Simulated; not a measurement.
# Preparing AlBO3 (R-3c) as a host crystal

Aim: the runs on the perfect crystal AlBO3 (R-3c) that a defect calculation needs first.

Calculated with an electronic-structure code; plane-wave PAW DFT, PBEsol; relaxation of the host's cell and atoms, in the first sound run; inputs show where later runs differ.

## 1. Starting point

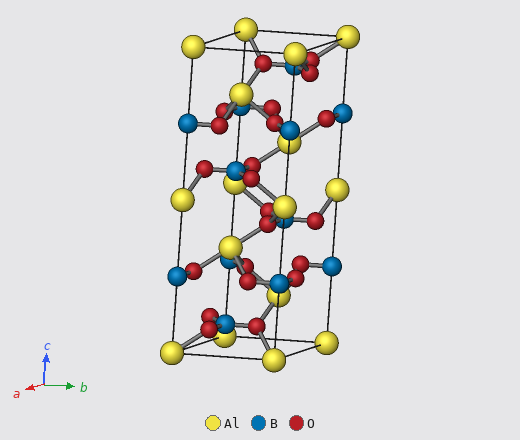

The cell as given, from a free direction (aluminium yellow, boron blue, oxygen red). This picture shows the conventional cell, with its axes. Bonds to atoms that aren't drawn are left out. Some periodic images of atoms are drawn too.

## 2. Host cell relaxation

Cell and atoms are relaxed together, until forces and stress fall under their thresholds.

Contents of cell/input.yaml:

```yaml
crystal:
  lattice:
    - [2.2527389, 1.3006194, 4.6343053]
    - [-2.2527389, 1.3006194, 4.6343053]
    - [0.0, -2.6012388, 4.6343053]
  atoms:
    - { symbol: Al, position: [1.0, 1.0, 0.0] }
    - { symbol: Al, position: [0.5, 0.5, 0.5] }
    - { symbol: B, position: [0.25, 0.25, 0.25] }
    - { symbol: B, position: [0.75, 0.75, 0.75] }
    - { symbol: O, position: [0.25, 0.942096, 0.557904] }
    - { symbol: O, position: [0.942096, 0.557904, 0.25] }
    - { symbol: O, position: [0.442096, 0.75, 0.057904] }
    - { symbol: O, position: [0.75, 0.057904, 0.442096] }
    - { symbol: O, position: [0.057904, 0.442096, 0.75] }
    - { symbol: O, position: [0.557904, 0.25, 0.942096] }
basis:
  ecutwfc: 420
  xc_grid: 2
hamiltonian:
  xc: pbesol
kpoints:
  mp_grid: { grid: [7, 7, 7] }
scf:
  occupations: { method: fixed }
  max_iter: 100
relax:
  f_tol: 0.005
  max_steps: 60
  cell: {}
output:
  forces: true
  stress: true
checkpoint:
  write: "../cell.run"
  compress: false
  write_wavefunctions: false
  write_every: 100000
```

Started as:

```console
> dft run input.yaml --threads 32 --pin off --max-ram 84787MiB --backend cpu --events-out ev --progress --plain --runs-dir out
```

Numbers of over 12 decimals in the logs are rounded to 6 here.

What it wrote:

```text
[... repeated set-up lines and file paths are left out, and long positions are rounded to six places ...]
Engine: dft, aarch64-unknown-linux-gnu
Pseudopotentials: kind: paw
Pseudopotential: Al, paw, valence charge 3, recommended cutoff 420 eV (normal), Al.paw
Pseudopotential: B, paw, valence charge 3, recommended cutoff 420 eV (normal), B.paw
Pseudopotential: O, paw, valence charge 6, recommended cutoff 420 eV (normal), O.paw
Functional definition: PBEsol
  exchange = pbesol_x
  correlation = pbesol_c
Crystal: 10 atoms, lattice volume = 81.470 Å³
Basis set: ecut = 420 eV, 1605 PW (Γ), exchange–correlation on 72×72×72 points (8 copies of the dense FFT grid, shifted against one another)
Bands: 34, of which v1, the nominal top of the filled ones, is band 24 counted from 1 (23 counted from 0)
Symmetry: 12 space group operations
Space group: R-3c (ITA 167), of the structure as read, at distance tolerance 4.3e-5 Å
k-points: 44 of 343
Non-local potential: Al, projectors of the file, l = 0: 2, l = 1: 2, l = 2: 1
Non-local potential: B, projectors of the file, l = 0: 2, l = 1: 2, l = 2: 1
Non-local potential: O, projectors of the file, l = 0: 2, l = 1: 2, l = 2: 1
PAW form: soft (Blöchl's): semilocal exchange-correlation on the pseudo side does not see the compensation charge
PAW frozen core: Al, regenerated for the run's functional, and the local potential with it (the file was generated under x = pbe(κ = 0.804, μ = 0.219515), c = pbe(β = 0.066725))
PAW frozen core: B, regenerated for the run's functional, and the local potential with it (the file was generated under x = pbe(κ = 0.804, μ = 0.219515), c = pbe(β = 0.066725))
PAW frozen core: O, regenerated for the run's functional, and the local potential with it (the file was generated under x = pbe(κ = 0.804, μ = 0.219515), c = pbe(β = 0.066725))
PAW one-centre angular grid: Al, 110 points (default); XC on 64 Gauss nodes
PAW one-centre angular grid: B, 110 points (default); XC on 64 Gauss nodes
PAW one-centre angular grid: O, 110 points (default); XC on 64 Gauss nodes
Initial density: superposition of atomic densities (neutral atoms: chi_scale 0, normalization atom), corrected by the library's trained network
Initial wavefunctions: pseudopotential atomic-orbital guess
Functional: x = pbesol(κ = 0.804, μ = 0.123457), c = pbesol(β = 0.046)
SCF iter   1: F=—  HF=-4731.999620 eV  |Δ(HF+E_count)|=         —  Δρ=1.45e-2  dr2=1.26e-1  Hψ=5721
preconditioner: auto → Resta (q_TF=auto, 2.498 Å⁻¹)  ε∞=3.7  [insulator: Δε(μ)=5.595 eV  Ē_g=17.441 eV  n_scr=20 (ndim 8)  ℏωp=28.5 eV  f_vac=0.000  ε∞_Penn≈3.7]
SCF iter   2: F=—  HF=-4731.962672 eV  |Δ(HF+E_count)|=   3.69e-2  Δρ=2.11e-3  dr2=2.78e-3  Hψ=2739
SCF iter   3: F=—  HF=-4731.962540 eV  |Δ(HF+E_count)|=   1.32e-4  Δρ=1.09e-3  dr2=7.06e-4  Hψ=1993
automatic band count: iteration 3 solves 33 bands in place of 34: the levels show a gap, and the empty bands left out lie too high to hold charge; the band table lists the bands solved (type scf.n_extra_bands for more)
SCF iter   4: F=—  HF=-4731.962564 eV  |Δ(HF+E_count)|=   2.40e-5  Δρ=1.55e-4  dr2=8.21e-6  Hψ=2198
SCF iter   5: F=—  HF=-4731.962585 eV  |Δ(HF+E_count)|=   2.10e-5  Δρ=2.23e-5  dr2=2.66e-7  Hψ=2188
SCF iter   6: F=-4731.962585 eV  HF=-4731.962585 eV  |Δ(HF+E_count)|=   7.68e-8  Δρ=3.54e-6  dr2=8.33e-9  Hψ=4593
SCF 1 converged in 6 iterations: F = -4731.962585 eV  dr2 = 8.33e-9
  greatest PAW one-centre occupation: 0.859 electrons in one spin orbital (limit 2), on the O atom at site 9 (counted from 0), in its partial waves of l = 0
relax step   1: F+E_penalty+E_count = -4731.96258501 eV  Δ(F+E_penalty+E_count) = +0.000e0 eV  max|allowed force component| = 4.750e-2 eV/Å  Δτ_max = 0.0000 Å  P = -5.237 GPa  Ω = 81.470 Å³  (6 SCF iters, dr2 threshold 1.00e-7 eV, accepted)
[... the SCF cycles and remarks between the steps are left out from here to the last step ...]
relax step   2: F+E_penalty+E_count = -4731.99393372 eV  Δ(F+E_penalty+E_count) = -3.135e-2 eV  max|allowed force component| = 2.784e-2 eV/Å  Δτ_max = 0.0003 Å  P = -2.404 GPa  Ω = 80.369 Å³  energy of the carried Pulay correction = +6.815e-3 eV  (5 SCF iters, dr2 threshold 1.00e-6 eV, accepted)
relax step   3: F+E_penalty+E_count = -4732.00652757 eV  Δ(F+E_penalty+E_count) = -1.259e-2 eV  max|allowed force component| = 2.271e-2 eV/Å  Δτ_max = 0.0039 Å  P = +0.247 GPa  Ω = 79.473 Å³  energy of the carried Pulay correction = +1.243e-2 eV  (5 SCF iters, dr2 threshold 1.00e-6 eV, accepted)
relax step   4: F+E_penalty+E_count = -4732.00641364 eV  Δ(F+E_penalty+E_count) = +1.139e-4 eV  max|allowed force component| = 3.714e-3 eV/Å  Δτ_max = 0.0001 Å  P = +0.015 GPa  Ω = 79.511 Å³  energy of the carried Pulay correction = +1.219e-2 eV  (4 SCF iters, dr2 threshold 4.52e-7 eV, accepted)
relax step   5: F+E_penalty+E_count = -4731.99584212 eV  Δ(F+E_penalty+E_count) = +1.057e-2 eV  max|allowed force component| = 3.140e-3 eV/Å  Δτ_max = 0.0000 Å  P = -0.228 GPa  Ω = 79.511 Å³  stress off target by 2.43e-1 GPa  SCF on the basis re-selected at this cell (its energy is not comparable with the rows above)  (5 SCF iters)
relax step   6: F+E_penalty+E_count = -4731.99644653 eV  Δ(F+E_penalty+E_count) = -6.044e-4 eV  max|allowed force component| = 1.091e-3 eV/Å  Δτ_max = 0.0003 Å  P = +0.007 GPa  Ω = 79.425 Å³  energy of the carried Pulay correction = +5.421e-4 eV  (4 SCF iters, dr2 threshold 1.48e-7 eV, accepted)
iter 1 solved again at ethr=3.42e-8 eV; its pass at ethr=3.10e-3 eV (dr2=1.64e-5 eV) is discarded
SCF iter   1: F=—  HF=-4731.995907 eV  |Δ(HF+E_count)|=         —  Δρ=1.21e-5  dr2=2.58e-8  Hψ=9717
SCF iter   2: F=—  HF=-4731.995921 eV  |Δ(HF+E_count)|=   1.36e-5  Δρ=5.98e-6  dr2=8.75e-9  Hψ=2311
SCF iter   3: F=—  HF=-4731.995921 eV  |Δ(HF+E_count)|=   7.64e-9  Δρ=1.84e-6  dr2=1.38e-9  Hψ=2385
SCF iter   4: F=-4731.995921 eV  HF=-4731.995921 eV  |Δ(HF+E_count)|=  1.97e-10  Δρ=3.46e-7  dr2=8.73e-11  Hψ=5755
SCF 7 converged in 4 iterations: F = -4731.995921 eV  dr2 = 8.73e-11
relax step   7: F+E_penalty+E_count = -4731.99592066 eV  Δ(F+E_penalty+E_count) = +5.259e-4 eV  max|allowed force component| = 1.053e-3 eV/Å  Δτ_max = 0.0000 Å  P = +0.001 GPa  Ω = 79.425 Å³  stress off target by 2.65e-3 GPa  SCF on the basis re-selected at this cell (its energy is not comparable with the rows above)  (4 SCF iters)
basis re-selected at this cell: Δ(F+E_penalty+E_count) = +5.259e-4 eV, ΔP = -0.006 GPa vs the last step (what re-selecting the basis moved, of the pressure what is left beyond the Pulay correction that the steps carried, after the strain that the cell walked [...]
SCF converged after 4 iterations
Free energy (F): -4731.995921 eV
Harris-Foulkes:  -4731.995921 eV  (|F-HF|=3.64e-12)
Internal energy: -4731.995921 eV  (E = F + TS)
E sigma→0 (E₀):  -4731.995921 eV
Fermi energy:    7.190773 eV
--- Per-component energies (eV) ---
  E_band       = -4.325589
  E_kinetic    = 1217.396511
  E_local      = -2068.074320  (includes V_loc(G=0)·N_el)
  E_nonlocal   = 332.588623
  E_hartree    = 723.688314
  E_xc         = -583.801170
  E_vxc        = -700.966498  (∫ρ·V_xc dr)
  E_paw        = -1979.377884  (= ΣΔE_a)
  E_vpaw       = -232.661848  (= ΣTr[D̂ρ^β])
  E_aug_tail   = 0.015296  (compensation charges beyond the density's cutoff)
  E_ewald      = -2374.710717
  E_core_change = 0.279427  (= ΣΔE_core)
  E_smearing   = -0.000000  (= −TS)
  E_closure    = 0.000000  (closes the sum)
  Σ components = -4731.995921   (vs F -4731.995921, Δ=0.00e0)
--- Forces (eV/Å), atoms counted from 1 ---
  atom   1  Al    -0.00000000     0.00000000     0.00000000
  atom   2  Al     0.00000000    -0.00000000     0.00000000
  atom   3  B      0.00000000     0.00000000     0.00000000
  atom   4  B     -0.00000000    -0.00000000    -0.00000000
  atom   5  O      0.00052668    -0.00091223     0.00000000
  atom   6  O     -0.00105335     0.00000000     0.00000000
  [... 4 more lines of this table ...]
  max |Σ_I F_I| component: 6.94e-18 eV/Å
--- Stress (GPa, compression-positive) ---
       -0.000004      -0.000000      -0.000000
       -0.000000      -0.000004      -0.000000
       -0.000000      -0.000000       0.002651
  P = ⅓ Tr σ = 0.0009 GPa (0.009 kbar)
--- Relaxed structure (5 steps of the walk, 5 accepted, 2 SCFs on fresh bases) ---
  F+E_penalty+E_count = -4731.99592066 eV   max|allowed force component| = 1.053e-3 eV/Å   (the final SCF, on the basis selected at the relaxed cell)
  cell:  # Å, volume = 79.4253 Å³
    - [2.237652, 1.291909, 4.579133]
    - [-2.237652, 1.291909, 4.579133]
    - [0, -2.583818, 4.579133]
  atoms:
    - { symbol: Al, position: [1.000000, 1.000000, 1.1102230246251565e-16] }
    - { symbol: Al, position: [0.500000, 0.500000, 0.500000] }
    - { symbol: B, position: [0.250000, 0.250000, 0.250000] }
    - { symbol: B, position: [0.750000, 0.750000, 0.750000] }
    - { symbol: O, position: [0.250000, 0.941263, 0.558737] }
    - { symbol: O, position: [0.941263, 0.558737, 0.25] }
  [... 4 more lines of this table ...]
```

Wall time 2.4 s (32 threads of Arm Neoverse V2, shared host); peak memory 0.55 GiB.

Relaxation path:

```
step  energy less that of the first step (eV)  largest force component (eV/Å)  pressure (GPa)  volume (Å³)
   1                                   0.0000                          0.0475           -5.24        81.47
   2                                  -0.0313                          0.0278           -2.40        80.37
   3                                  -0.0439                          0.0227            0.25        79.47
   4                                  -0.0438                          0.0037            0.02        79.51
   5                                  -0.0333                          0.0031           -0.23        79.51
   6                                  -0.0339                          0.0011            0.01        79.43
  7*                                  -0.0333                          0.0011            0.00        79.43
```

Relaxation steps marked * repeat the geometry before them on a plane-wave basis chosen anew for their cell, so energy and pressure can jump there. The log counts 2 steps on a newly chosen plane-wave basis, not all of them marked here; energy and pressure can jump at such steps.

The run keeps the 12 symmetry operations that it works with, so distortions that break them were not tested.

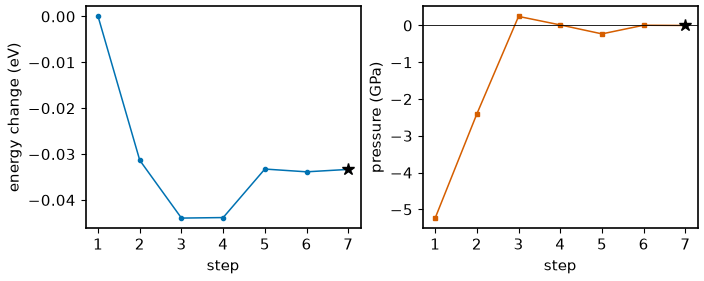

Energy and pressure along the relaxation. Stars mark steps on a basis chosen anew.

```
conventional cell, symmetrised  before   after  change
                         a (Å)   4.505   4.475  -0.7 %
                         b (Å)   4.505   4.475  -0.7 %
                         c (Å)  13.903  13.737  -1.2 %
              volume (Å³/atom)    8.15    7.94  -2.5 %
```

Numbers from this step:

```yaml
pressure: 8.81e-4 GPa
```

The relaxation ends with a largest force component of 0.0011 eV/Å and a pressure of 0.00 GPa.

## 3. Dielectric tensors of the host

The response to a uniform electric field gives the electronic dielectric tensor.

This step: plane-wave PAW DFPT, PBEsol; dielectric tensors, Born charges and zone-centre modes of the host.

Contents of eps/input.yaml:

```yaml
crystal:
  lattice:
    - [2.2376521246, 1.2919090565, 4.5791325286]
    - [-2.2376521246, 1.2919090565, 4.5791325286]
    - [0.0, -2.5838181129, 4.5791325286]
  atoms:
    - { symbol: Al, position: [1.0, 1.0, 0.0] }
    - { symbol: Al, position: [0.5, 0.5, 0.5] }
    - { symbol: B, position: [0.25, 0.25, 0.25] }
    - { symbol: B, position: [0.75, 0.75, 0.75] }
    - { symbol: O, position: [0.25, 0.9412632629, 0.5587367371] }
    - { symbol: O, position: [0.9412632629, 0.5587367371, 0.25] }
    - { symbol: O, position: [0.4412632629, 0.75, 0.0587367371] }
    - { symbol: O, position: [0.75, 0.0587367371, 0.4412632629] }
    - { symbol: O, position: [0.0587367371, 0.4412632629, 0.75] }
    - { symbol: O, position: [0.5587367371, 0.25, 0.9412632629] }
basis:
  ecutwfc: 420
hamiltonian:
  xc: pbesol
kpoints:
  mp_grid: { grid: [7, 7, 7] }
scf:
  occupations: { method: fixed }
  max_iter: 100
phonons:
  method: dfpt
  dielectric: true
  rigid_motions: translations
```

What it wrote:

```text
[...]
Crystal: 10 atoms, lattice volume = 79.425 Å³
Basis set: ecut = 420 eV, 1563 PW (Γ), exchange–correlation on 72×72×72 points (8 copies of the dense FFT grid, shifted against one another)
Bands: 34, of which v1, the nominal top of the filled ones, is band 24 counted from 1 (23 counted from 0)
Symmetry: 12 space group operations
k-points: 172 of 343 (irreducible under 1 space group operation, time reversal used)
[...]
SCF iter   1: F=—  HF=-4732.033270 eV  |Δ(HF+E_count)|=         —  Δρ=1.47e-2  dr2=1.25e-1  Hψ=22379
[...]
SCF iter   8: F=-4731.995921 eV  HF=-4731.995921 eV  |Δ(HF+E_count)|=  5.46e-12  Δρ=1.19e-7  dr2=6.89e-12  Hψ=38811
SCF 1 converged in 8 iterations: F = -4731.995921 eV  dr2 = 6.89e-12
[...]
NSCF: frozen V_eff on 13 k-points
DFPT response loops at Γ: preconditioner auto → none (the input reference at scf.mixing.eps_inf says where Resta's filter doesn't serve); β = 0.50; Broyden in place of MSR1
SCF converged after 8 iterations
Free energy (F): -4731.995921 eV
[...]
Internal energy: -4731.995921 eV  (E = F + TS)
E sigma→0 (E₀):  -4731.995921 eV
Fermi energy:    7.190774 eV
[...]
--- Band table (eV; the first three rows and the last of 172) ---
[...]
--- Phonons (Γ-DFPT): 6 representative perturbations + reference, on 172 of 343 k-points (Σ response iterations 21) ---
  k mesh reduced under 1 symmetry operation, with k and −k counted as one. Each operation leaves every solved perturbation unchanged. A smaller set is not considered because the run solves the response to a homogeneous field
  ASR residual: 7.530e-5 → 0.000e0 eV/Å²; symmetrization residual: 9.807e-5 eV/Å²
  ASR residual per site (eV/Å²): 1.02e-5 1.02e-5 1.65e-5 1.65e-5 7.29e-5 7.53e-5 7.29e-5 7.29e-5 7.53e-5 7.29e-5
  Γ frequencies (cm⁻¹): 0.00 0.00 0.00 312.03 312.03 320.10 320.10 352.33 395.35 395.35 429.16 434.32 434.32 466.92 466.92 487.37 493.14 520.20 661.91 665.91 665.91 699.59 699.59 722.00 914.42 939.34 1243.70 1243.70 1249.98 1249.98
  ε∞ (high-frequency dielectric tensor):
        3.353654     0.000000    -0.000000
        0.000000     3.353654    -0.000000
        0.000000    -0.000000     3.064268
  ε⁰ (static dielectric tensor: ions relaxed, cell fixed):
        8.634704     0.000000     0.000000
        0.000000     8.634704    -0.000000
        0.000000    -0.000000     8.508549
  ε⁰ − ε∞ (ionic part):
        5.281050     0.000000     0.000000
        0.000000     5.281050     0.000000
        0.000000     0.000000     5.444281
  softest optical mode at Γ: 312.03 cm⁻¹; the repairs (sum rule, projections) moved no ω² at Γ by more than (8.68 cm⁻¹)²
  Born effective charges Z* (e; rows j = field, columns β = displacement):
    site 0:
         3.22045   -0.23663    0.00000
         0.23663    3.22045   -0.00000
        -0.00000   -0.00000    3.09733
    site 1:
         3.22045    0.23663   -0.00000
        -0.23663    3.22045   -0.00000
         0.00000   -0.00000    3.09733
    site 2:
         2.74602    0.00000    0.00000
        -0.00000    2.74602   -0.00000
         0.00000   -0.00000    1.30517
    site 3:
         2.74602   -0.00000    0.00000
        -0.00000    2.74602   -0.00000
        -0.00000   -0.00000    1.30517
    site 4:
        -1.79899    0.32880    0.25436
         0.32880   -2.17866    0.14685
         0.20362    0.11756   -1.46750
    site 5:
        -2.36849    0.00000    0.00000
        -0.00000   -1.60916   -0.29371
         0.00000   -0.23513   -1.46750
    site 6:
        -1.79899   -0.32880   -0.25436
        -0.32880   -2.17866    0.14685
        -0.20362    0.11756   -1.46750
    site 7:
        -1.79899    0.32880    0.25436
         0.32880   -2.17866    0.14685
         0.20362    0.11756   -1.46750
    site 8:
        -2.36849    0.00000    0.00000
        -0.00000   -1.60916   -0.29371
         0.00000   -0.23513   -1.46750
    site 9:
        -1.79899   -0.32880   -0.25436
        -0.32880   -2.17866    0.14685
        -0.20362    0.11756   -1.46750
  Z* charge neutrality: 8.630e-5 e pre-enforcement
  k-mesh period / interband length: 31.3 Å / 1.12 Å = 27.96 at k = (0.0000, 0.0000, 0.0000), direct gap 6.048 eV — 14 or more, which is no proof of convergence
  optical modes at Γ without the LO–TO term, one row a degenerate level:
      ω (cm⁻¹)  modes    IR ((D/Å)²/amu)
        312.03      2             0.0000
[...]
optical modes at Γ + LO–TO along q̂ = [1.0000, 0.0000, 0.0000]:
      ω (cm⁻¹)  modes    IR ((D/Å)²/amu)
[...]
optical modes at Γ + LO–TO along q̂ = [0.0000, 1.0000, 0.0000]:
      ω (cm⁻¹)  modes    IR ((D/Å)²/amu)
[...]
optical modes at Γ + LO–TO along q̂ = [0.0000, 0.0000, 1.0000]:
      ω (cm⁻¹)  modes    IR ((D/Å)²/amu)
[...]
466.92      2            56.2171
        493.14      1             0.0000
        504.34      1             1.6186
        520.20      1             0.0000
        665.91      2             0.0000
        699.59      2             7.4858
        722.00      1             0.0000
        852.18      1            38.5289
        914.42      1             0.0000
        939.34      1             0.0000
       1243.70      2           102.4627
       1249.98      2             0.0000
```

Run time: 21 s. Hardware: 32 threads; peak memory 1.8 GiB.

Electronic dielectric tensor:

```
3.35 0.00 0.00
0.00 3.35 0.00
0.00 0.00 3.06
```

Static dielectric tensor:

```
8.63 0.00 0.00
0.00 8.63 0.00
0.00 0.00 8.51
```

The principal values of the electronic dielectric tensor are 3.06, 3.35 and 3.35. The principal values of the static dielectric tensor are 8.51, 8.63 and 8.63.

[end of part 1 of 2]

[Logs are printed without paths, hosts, clocks, repeated set-up lines and the standing remarks that a program may print on its own settings, such as how far it seeks lower states.]

[Hosts, paths, dates, database ids (printed as entryN), source tags and the programs' standing remarks are cut or masked in the printed files.]

[Runs of the host that timed out are not shown.]

[For some hosts the program warned that the k-mesh of the response run may be too coarse for force constants and the static dielectric constant; such warnings are not always shown.]
